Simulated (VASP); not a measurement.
# MoTe₂: electron bands under strain

MoTe₂ (space group P6̄m2, No. 187); a = 3.560 Å and c = 17.524 Å. Calculated in VASP with the LDA functional (10 × 10 × 2 k-points). Changes of the cell edges count from the unstrained cell. Each panel has its zero at its own valence-band top.

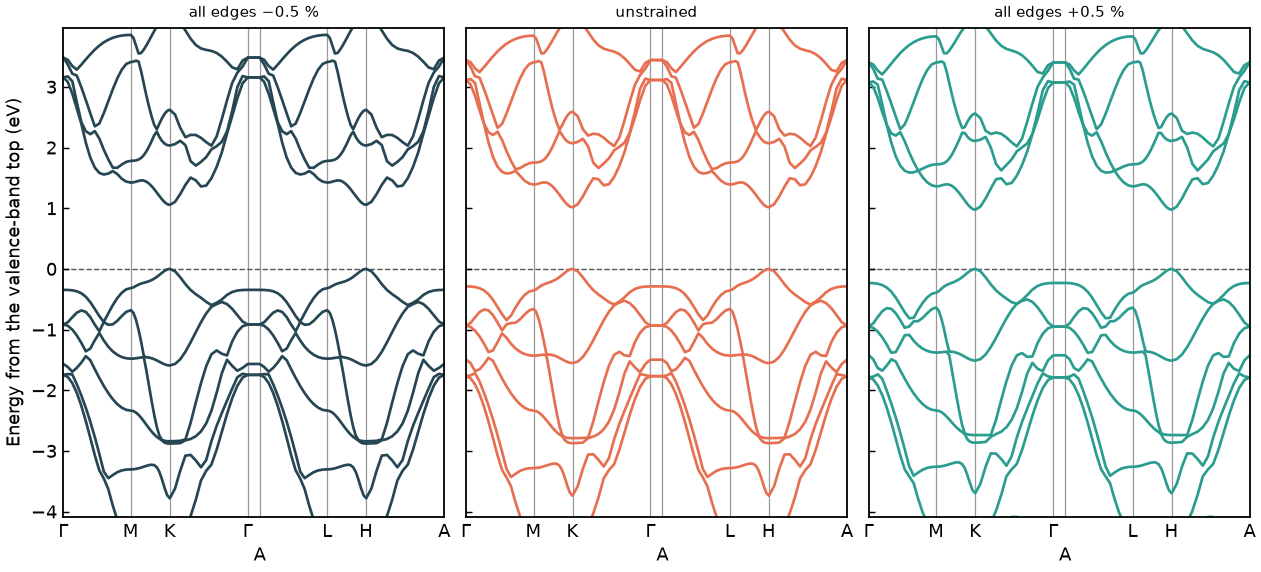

| cell | gap on the path (eV) | smallest vertical gap (eV) | valence top | conduction bottom |
| --- | --- | --- | --- | --- |
| all edges −0.5 % | 1.05 | 1.05 | K and H | K and H |
| unstrained | 1.01 | 1.01 | K and H | K and H |
| all edges +0.5 % | 0.97 | 0.97 | K and H | K and H |

The gap on this path is largest at all edges −0.5 %, 1.05 eV, and smallest at all edges +0.5 %, 0.97 eV. Gaps from LDA tend to fall short of measured ones, often by a third or more. No spin–orbit coupling is included, which for Te changes the bands noticeably.

What the underlying runs cost (VASP, SCF and bands, LDA, Te2Mo, 3 atoms, k-mesh 10×10×2, cutoff 400 eV): 3 runs, 55 to 59 s each, on 4 MPI ranks of Intel Xeon Platinum 8488C (Sapphire Rapids), shared host.
